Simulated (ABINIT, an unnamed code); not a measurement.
# Quasiparticle gap of BaS (Fm-3m) in ABINIT, part 2 of 2

How does a plane-wave GW calculation on BaS (Fm-3m) run from the first input to the gap?

ABINIT 10.8.3.22 (patched build); LDA and many-body steps on it, plane waves. Known limits of the many-body steps: not at the basis limit; no spin-orbit coupling.

So far. Step 2 (Ground state): The gap is indirect, with the least direct gap 0.13 eV higher. Step 3 (Bands along the symmetry lines): The gap is 1.948 eV, as in the run before at this level.

## 4. Empty states on the mesh, 4×4×4 mesh, 123 bands

Level of this step: DFT, LDA, plane waves, norm-conserving pseudopotentials (ABINIT).

The sums over transitions need many empty states on a uniform mesh; this step solves for them.

Input file run.abi:

```
acell 3*1.0 Angstrom
rprim 
  0.000000000000 3.193750000000 3.193750000000
  3.193750000000 0.000000000000 3.193750000000
  3.193750000000 3.193750000000 0.000000000000
ntypat 2
znucl 56 16
natom 2
typat 1 2
xred 
  0.000000000000 0.000000000000 0.000000000000
  0.500000000000 0.500000000000 0.500000000000
pp_dirpath "pseudos"
pseudos "Ba.upf, S.upf"
ecut 21
ngkpt 4 4 4
nshiftk 1
shiftk 0 0 0
kptopt 1
chksymbreak 0
iscf -2
irdden 1
istwfk *1
nband 123
nbdbuf 10
tolwfr 1e-09
nstep 60
prtvol 0
indata_prefix "in"
outdata_prefix "out"
tmpdata_prefix "tmp"
```

Command:

```
> abinit run.abi > log
```

Numbers of over 12 decimals in the logs are rounded to 6 here.

Log:

```text
.Version 10.8.3.22 of ABINIT. v10.8.2 released Aug 2026.

 Symmetries : space group Fm -3 m (#225); Bravais cF (face-center cubic)
[... echo of the input left out ...]
== DATASET  1 ==================================================================
-   mpi_nproc: 1, omp_nthreads: -1 (-1 if OMP is not activated)

--- !DatasetInfo
iteration_state: {dtset: 1, }
dimensions: {natom: 2, nkpt: 8, mband: 123, nsppol: 1, nspinor: 1, nspden: 1, mpw: 2085, }
cutoff_energies: {ecut:  21.0, pawecutdg:  -1.0, }
electrons: {nelect:   1.60000000E+01, charge:   0.00000000E+00, occopt:   1.00000000E+00, tsmear:   1.00000000E-02, }

 Real(R)+Recip(G) space primitive vectors, cartesian coordinates (Bohr,Bohr^-1):
 R(1)=  0.0000000  6.0353128  6.0353128  G(1)= -0.0828457  0.0828457  0.0828457
 R(2)=  6.0353128  0.0000000  6.0353128  G(2)=  0.0828457 -0.0828457  0.0828457
 R(3)=  6.0353128  6.0353128  0.0000000  G(3)=  0.0828457  0.0828457 -0.0828457
 Unit cell volume ucvol=  4.3967255E+02 bohr^3
 Angles (23,13,12)=  6.00000000E+01  6.00000000E+01  6.00000000E+01 degrees

 getcut: wavevector=  0.0000  0.0000  0.0000  ngfft=  36  36  36
         ecut(hartree)=     21.000   => boxcut(ratio)=   2.04462

--- Pseudopotential description ------------------------------------------------
- Ba Generated using ONCVPSP code by D. R. Hamann
- 56.00000  10.00000  180309                  znucl, zion, pspdat
12 -1012 2 -1 1912                            pspcod,pspxc,lmax,lloc,mmax
     nproj     2     2     2
  pspatm : epsatm=   25.95172157
         --- l  ekb(1:nproj) -->
             0    6.668455    0.685657
             1    5.046948    0.410312
             2    2.551809    0.419281
 pspatm: atomic psp has been read  and splines computed

- S Generated using ONCVPSP code by D. R. Hamann
- 16.00000   6.00000  180309                  znucl, zion, pspdat
12 -1012 2 -1 1132                            pspcod,pspxc,lmax,lloc,mmax
     nproj     2     2     2
  pspatm : epsatm=    8.64647033
         --- l  ekb(1:nproj) -->
[...]
pspatm: atomic psp has been read  and splines computed

--------------------------------------------------------------------------------

================================================================================
 prteigrs : about to open file out_EIG
 Non-SCF case, kpt    1 (  0.00000  0.00000  0.00000), residuals and eigenvalues=
  7.22E-11  7.65E-11  9.86E-11  4.92E-10  1.18E-10  4.11E-11  6.24E-11  8.97E-11
  1.20E-10  4.67E-11  7.19E-11  8.02E-10  4.05E-11  9.43E-11  3.15E-11  6.15E-11
  1.05E-10  2.54E-10  3.41E-11  8.89E-11  1.56E-10  1.75E-10  2.81E-10  5.50E-11
[...]
-8.3003E-01 -2.7821E-01 -2.7821E-01 -2.7821E-01 -2.5031E-01  1.2849E-01
  1.2849E-01  1.2849E-01  2.5058E-01  2.6618E-01  2.6618E-01  2.6618E-01
  3.0232E-01  3.0232E-01  4.3256E-01  6.7085E-01  6.7085E-01  6.7085E-01
[...]
2.5922E+00  2.5922E+00  2.5922E+00  2.6294E+00  2.7113E+00  2.7381E+00
  2.7832E+00  2.7832E+00  2.8314E+00  2.8314E+00  2.8314E+00  2.8555E+00
[...]
prteigrs : prtvol=0 or 1, do not print more k-points.

--- !ResultsGS
iteration_state: {dtset: 1, }
comment   : Summary of ground state results
lattice_vectors:
- [  0.0000000,   6.0353128,   6.0353128, ]
- [  6.0353128,   0.0000000,   6.0353128, ]
- [  6.0353128,   6.0353128,   0.0000000, ]
lattice_lengths: [   8.53522,    8.53522,    8.53522, ]
lattice_angles: [ 60.000,  60.000,  60.000, ] # degrees, (23, 13, 12)
lattice_volume:   4.3967255E+02
convergence: {deltae:  0.000E+00, res2:  0.000E+00, residm:  9.987E-10, diffor:  0.000E+00, }
etotal    :  -3.93841144E+01
entropy   :   0.00000000E+00
fermie    :   1.28490472E-01
cartesian_stress_tensor: null
pressure_GPa: null
xred      :
- [  0.0000E+00,   0.0000E+00,   0.0000E+00, Ba]
- [  5.0000E-01,   5.0000E-01,   5.0000E-01,  S]
cartesian_forces: null
force_length_stats: {min: null, max: null, mean: null, }

 Integrated electronic density in atomic spheres:
 ------------------------------------------------
 Atom  Sphere_radius  Integrated_density
[...]
================================================================================

 ----iterations are completed or convergence reached----

 Mean square residual over all n,k,spin=   31.411E-11; max=  99.875E-11
 reduced coordinates (array xred) for    2 atoms
[...]
0.500000000000      0.500000000000      0.500000000000

 cartesian coordinates (angstrom) at end:
    1      0.000000     0.000000     0.000000
    2      3.193750     3.193750     3.193750
 length scales=  1.889726125908  1.889726125908  1.889726125908 bohr
              =  1.000000000000  1.000000000000  1.000000000000 angstroms
 prteigrs : about to open file out_EIG
 Eigenvalues (hartree) for nkpt=   8  k points:
 kpt#   1, nband=123, wtk=  0.01563, kpt=  0.0000  0.0000  0.0000 (reduced coord)
[...]
2.53171    2.53171    2.55404    2.55404    2.59223    2.59223    2.59223    2.62944
   2.71126    2.73811    2.78318    2.78318    2.83139    2.83139    2.83139    2.85553
   2.85553    2.85553    3.06004
 prteigrs : prtvol=0 or 1, do not print more k-points.

== END DATASET(S) ==============================================================
================================================================================

 -outvars: echo values of variables after computation  --------
            nband         123
             nkpt           8
          spgroup         225
 [... the other variables as echoed above ...]

 Calculation completed.
```

Numbers from this step:

- gap: 1.948 eV
- k of the valence top: 0, 0, 0
- k of the conduction bottom: 0.5, 0.5, 0
- least direct gap: 2.079 eV
- k points computed: 8
- lowest point of the top converged band, above the valence top: 70.2808 eV

On this mesh the gap is 1.948 eV.

## 5. Screening, 4×4×4 mesh, 113 bands, screening to 176.9 eV

The RPA dielectric matrix is built and inverted for each q.

This step: RPA screening on LDA, plane waves, norm-conserving pseudopotentials.

Changes to run.abi since step 4:

```diff
@@ -20,10 +20,11 @@
 chksymbreak 0
-iscf -2
-irdden 1
 istwfk *1
-nband 123
-nbdbuf 10
-tolwfr 1e-09
-nstep 60
-prtvol 0
+occopt 1
+irdwfk 1
+optdriver 3
+nband 113
+ecuteps 6.5
+inclvkb 2
+awtr 1
+symchi 1
 indata_prefix "in"
```

Command:

```
> abinit run.abi > log
```

Log:

```text
.Version 10.8.3.22 of ABINIT. v10.8.2 released Aug 2026.

 Symmetries : space group Fm -3 m (#225); Bravais cF (face-center cubic)
[... echo of the input left out ...]
== DATASET  1 ==================================================================
-   mpi_nproc: 1, omp_nthreads: -1 (-1 if OMP is not activated)

--- !DatasetInfo
iteration_state: {dtset: 1, }
dimensions: {natom: 2, nkpt: 8, mband: 113, nsppol: 1, nspinor: 1, nspden: 1, mpw: 2085, }
cutoff_energies: {ecut:  21.0, pawecutdg:  -1.0, }
electrons: {nelect:   1.60000000E+01, charge:   0.00000000E+00, occopt:   1.00000000E+00, tsmear:   1.00000000E-02, }

 SCREENING: Calculation of the susceptibility and dielectric matrices

 Based on a program developped by R.W. Godby, V. Olevano, G. Onida, and L. Reining.
 Incorporated in ABINIT by V. Olevano, G.-M. Rignanese, and M. Torrent.
.Using double precision arithmetic ; gwpc =  8

[... cell and pseudopotentials left out ...]
--------------------------------------------------------------------------------

 ==== K-mesh for the wavefunctions ====
 Number of points in the irreducible wedge :     8
[... list of points left out ...]
 Together with 48 symmetry operations and time-reversal symmetry
 yields    64 points in the full Brillouin Zone.

 ==== Q-mesh for the screening function ====
 Number of points in the irreducible wedge :     8
[... list of points left out ...]
 Together with 48 symmetry operations and time-reversal symmetry
 yields    64 points in the full Brillouin Zone.

 setmesh: FFT mesh size selected  =    27x   27x   27
          total number of points  =        19683

 vcoul_init : cutoff-mode = AUXILIARY_FUNCTION
 q-points for optical limit:   1
     1)      0.000010    0.000020    0.000030

- screening: taking advantage of time-reversal symmetry
- Maximum band index for partially occupied states nbvw = 8
- Remaining bands to be divided among processors   nbcw = 105
- Number of bands treated by each node ~105

 Number of electrons calculated from density =   16.0000; Expected =   16.0000
 average of density, n =  0.036391
 r_s =    1.8720
 omega_plasma =   18.4014 [eV]

 calculating chi0 at frequencies [eV] :
  1    0.000000E+00    0.000000E+00
  2    0.000000E+00    1.840140E+01

--------------------------------------------------------------------------------
  q-point number  1        q = ( 0.000000, 0.000000, 0.000000) [r.l.u.]
--------------------------------------------------------------------------------
[... chi0 elements left out ...]
 For q-point:  0.000010 0.000020 0.000030
  dielectric constant =   5.1110
  dielectric constant without local fields =   6.0022

  Average fulfillment of the sum rule on Im[epsilon] for q-point    1 :     85.46  [%]
[... wings left out ...]
  q-point number  2        q = ( 0.250000, 0.000000, 0.000000) [r.l.u.]
--------------------------------------------------------------------------------
[... chi0 elements left out ...]
  Average fulfillment of the sum rule on Im[epsilon] for q-point    2 :     94.52  [%]

 [... 6 further q-points ...]
```

Numbers from this step:

| Property | Result |
| --- | --- |
| ε∞ with local fields, on this mesh, along the program's q direction | 5.111 |
| the same without local fields | 6.002 |
| plasma frequency | 18.40 eV |
| plane waves in the screening matrix | 331 |

Local fields lower ε∞ by 15 %.

## 6. Self-energy, 4×4×4 mesh, 113 bands, screening to 176.9 eV

The self-energy is evaluated for the states that the input lists, and the levels follow from it, in one-shot runs by the linearised quasiparticle equation.

This step: G0W0 on LDA, plane waves, norm-conserving pseudopotentials.

Changes to run.abi since step 5:

```diff
@@ -23,8 +23,17 @@
 irdwfk 1
-optdriver 3
+optdriver 4
 nband 113
+gwcalctyp 0
+ecutsigx 21
+symsigma 1
+nkptgw 2
+kptgw 
+  0.0000000000 0.0000000000 0.0000000000
+  0.5000000000 0.5000000000 0.0000000000
+bdgw 
+  6 12
+  7 10
 ecuteps 6.5
-inclvkb 2
-awtr 1
-symchi 1
+irdscr 1
+ppmodel 1
 indata_prefix "in"
```

Command:

```
> abinit run.abi > log
```

Log:

```text
.Version 10.8.3.22 of ABINIT. v10.8.2 released Aug 2026.

 Symmetries : space group Fm -3 m (#225); Bravais cF (face-center cubic)
[... echo of the input left out ...]
== DATASET  1 ==================================================================
-   mpi_nproc: 1, omp_nthreads: -1 (-1 if OMP is not activated)

--- !DatasetInfo
iteration_state: {dtset: 1, }
dimensions: {natom: 2, nkpt: 8, mband: 113, nsppol: 1, nspinor: 1, nspden: 1, mpw: 2085, }
cutoff_energies: {ecut:  21.0, pawecutdg:  -1.0, }
electrons: {nelect:   1.60000000E+01, charge:   0.00000000E+00, occopt:   1.00000000E+00, tsmear:   1.00000000E-02, }

 SIGMA: Calculation of the GW corrections

 Based on a program developped by R.W. Godby, V. Olevano, G. Onida, and L. Reining.
 Incorporated in ABINIT by V. Olevano, G.-M. Rignanese, and M. Torrent.
.Using double precision arithmetic ; gwpc =  8

[... cell and pseudopotentials left out ...]
--------------------------------------------------------------------------------

 ==== K-mesh for the wavefunctions ====
 Number of points in the irreducible wedge :     8
[... list of points left out ...]
 Together with 48 symmetry operations and time-reversal symmetry
 yields    64 points in the full Brillouin Zone.

 ==== Q-mesh for screening function ====
 Number of points in the irreducible wedge :     8
[... list of points left out ...]
 Together with 48 symmetry operations and time-reversal symmetry
 yields    64 points in the full Brillouin Zone.

 vcoul_init : cutoff-mode = AUXILIARY_FUNCTION
 q-points for optical limit:   1
     1)      0.000010    0.000020    0.000030
 setmesh: FFT mesh size selected  =    36x   36x   36
          total number of points  =        46656

 Number of electrons calculated from density =   16.0000; Expected =   16.0000
 average of density, n =  0.036391
 r_s =    1.8720
 omega_plasma =   18.4014 [eV]

 === KS Band Gaps ===
  >>>> For spin  1
   Minimum direct gap =   2.0788 [eV], located at k-point      :   0.5000  0.5000  0.0000
   Fundamental gap    =   1.9480 [eV], Top of valence bands at :   0.0000  0.0000  0.0000
                                       Bottom of conduction at :   0.5000  0.5000  0.0000
 SIGMA fundamental parameters:
 PLASMON POLE MODEL  1
 number of plane-waves for SigmaX                 2085
 number of plane-waves for SigmaC and W            331
 number of plane-waves for wavefunctions          2085
 number of bands                                   113
 number of independent spin polarizations            1
 number of spinorial components                      1
 number of k-points in IBZ                           8
 number of q-points in IBZ                           8
 number of symmetry operations                      48
 number of k-points in BZ                           64
 number of q-points in BZ                           64
 number of frequencies for dSigma/dE                 9
 frequency step for dSigma/dE [eV]                0.25
 number of omega for Sigma on real axis              0
 max omega for Sigma on real axis  [eV]           0.00
 zcut for avoiding poles [eV]                     0.10

 EPSILON^-1 parameters (SCR file):
 dimension of the eps^-1 matrix on file            331
 dimension of the eps^-1 matrix used               331
 number of plane-waves for wavefunctions          2085
 number of bands                                   113
 number of q-points in IBZ                           8
 number of frequencies                               2
 number of real frequencies                          1
 number of imag frequencies                          1

 matrix elements of self-energy operator (all in [eV])

 Perturbative Calculation

--- !SelfEnergy_ee
iteration_state: {dtset: 1, }
kpoint     : [   0.000,    0.000,    0.000, ]
spin       : 1
KS_gap     :    3.322
QP_gap     :    4.848
Delta_QP_KS:    1.526
data: !SigmaeeData |
     Band     E0 <VxcDFT>   SigX SigC(E0)      Z dSigC/dE  Sig(E)    E-E0       E
        6   3.496 -12.514 -15.654   1.885   0.769  -0.300 -13.479  -0.965   2.532
        7   3.496 -12.514 -15.654   1.885   0.769  -0.300 -13.479  -0.965   2.532
        8   3.496 -12.514 -15.654   1.885   0.769  -0.300 -13.479  -0.965   2.532
        9   6.819  -8.443  -4.101  -3.656   0.818  -0.223  -7.882   0.561   7.379
       10   7.243  -9.197  -4.489  -3.739   0.817  -0.224  -8.405   0.792   8.035
       11   7.243  -9.197  -4.489  -3.739   0.817  -0.224  -8.405   0.792   8.035
       12   7.243  -9.197  -4.489  -3.739   0.817  -0.224  -8.405   0.792   8.035

--- !SelfEnergy_ee
iteration_state: {dtset: 1, }
kpoint     : [   0.500,    0.500,    0.000, ]
spin       : 1
KS_gap     :    2.079
QP_gap     :    3.678
Delta_QP_KS:    1.600
data: !SigmaeeData |
     Band     E0 <VxcDFT>   SigX SigC(E0)      Z dSigC/dE  Sig(E)    E-E0       E
        7   3.366 -12.450 -15.646   1.926   0.770  -0.299 -13.427  -0.977   2.389
        8   3.366 -12.450 -15.646   1.926   0.770  -0.299 -13.427  -0.977   2.389
        9   5.444  -8.311  -4.177  -3.376   0.822  -0.217  -7.688   0.623   6.067
       10   9.358 -10.044  -4.958  -4.067   0.810  -0.235  -9.219   0.826  10.183

== END DATASET(S) ==============================================================
================================================================================

 -outvars: echo values of variables after computation  --------
           etotal      0.0000000000E+00
            nband         113
             nkpt           8
          spgroup         225
 [... the other variables as echoed above ...]

 Calculation completed.
```

This step gave:

```yaml
g0w0_gap_on_the_points_computed: 3.535 eV
starting_gap_on_the_mesh: 1.948 eV
k_of_the_valence_top: 0, 0, 0
k_of_the_conduction_bottom: 0.5, 0.5, 0
z_at_the_valence_top: 0.769
z_at_the_conduction_bottom: 0.822
least_direct_g0w0_gap_on_the_computed_points: 3.678 eV
```

The gap on the mesh goes from 1.95 eV to 3.54 eV, a correction of +1.59 eV.

Limits: finite bands, cutoff and mesh; no spin-orbit coupling. v1 is the top filled band, c1 the lowest empty one. Levels before and after the correction, in eV, zero at the valence-band top of each column:

```tsv
	conduction bottom	valence top
Kohn-Sham	1.95	0.00
G0W0	3.54	0.00
```

```tsv
	level	energy (eV)
Kohn-Sham	Γ v3-v1	0.000
Kohn-Sham	Γ c1	3.322
Kohn-Sham	Γ c2-c4	3.747
Kohn-Sham	(0.5 0.5 0) v2-v1	-0.131
Kohn-Sham	(0.5 0.5 0) c1	1.948
Kohn-Sham	(0.5 0.5 0) c2	5.861
G0W0	Γ v3-v1	0.000
G0W0	Γ c1	4.847
G0W0	Γ c2-c4	5.503
G0W0	(0.5 0.5 0) v2-v1	-0.143
G0W0	(0.5 0.5 0) c1	3.535
G0W0	(0.5 0.5 0) c2	7.651
```

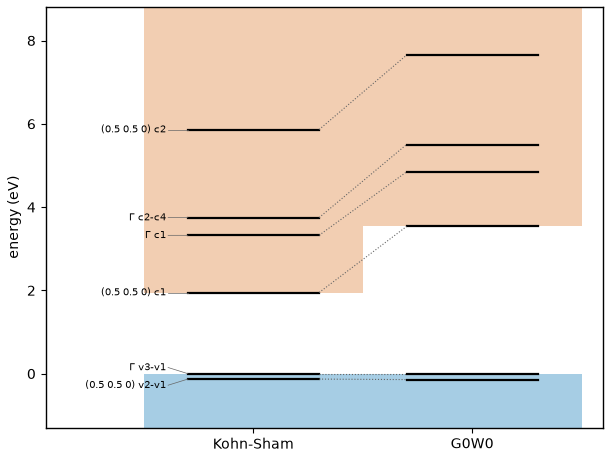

Levels before and after the correction. Shaded: valence and conduction bands.

## 8. Summary of results

| Quantity | Value |
| --- | --- |
| LDA gap | 1.95 eV, indirect |
| G0W0 gap on the mesh | 3.54 eV |
| GW settings | 4×4×4 mesh, 113 bands, screening to 176.9 eV, Godby-Needs plasmon pole |
| known limits | not at the basis limit; no spin-orbit coupling |

**Reading.** G0W0 moves the gap on the mesh from 1.95 eV to 3.54 eV (+1.59 eV), with Z of 0.77 and 0.82 at the edges. Local fields lower the RPA ε∞ on this mesh from 6.00 to 5.11. Only 2 of the mesh's irreducible points were corrected, so a valley elsewhere could overtake. Bands and cutoff are finite, so the gap is not at the basis limit. The miss can reach some tenths of an eV and take either sign; the mesh is an error of its own. In the G0W0 run levels were corrected at 2 k points alone, so a gap called «on the mesh» is the least over those, and an edge elsewhere would be missed. The many-body steps are scalar-relativistic: spin-orbit coupling is not in them.

[Paths, hosts, dates, memory and timing lines, banners, echoed tables and standing remarks are left out of the program output.]

[Logs are printed without paths, hosts, clocks, repeated set-up lines and the standing remarks that a program may print on its own settings, such as how far it seeks lower states.]

[Runs of the session that timed out or met a known fault of the program may be left out.]

[Hosts, paths, dates, database ids (printed as entryN), source tags and the programs' standing remarks are cut or masked in the printed files.]

[G0W0 gaps are taken among the corrected bands and points alone; a level outside them can change the order at an edge.]

[Where the unnamed code stands beside ABINIT at settings called matched, ABINIT's density can come from a denser mesh and the files from another edition; pairs whose starting gaps differed by over 0.03 eV were left out, so agreement reads better than it is.]
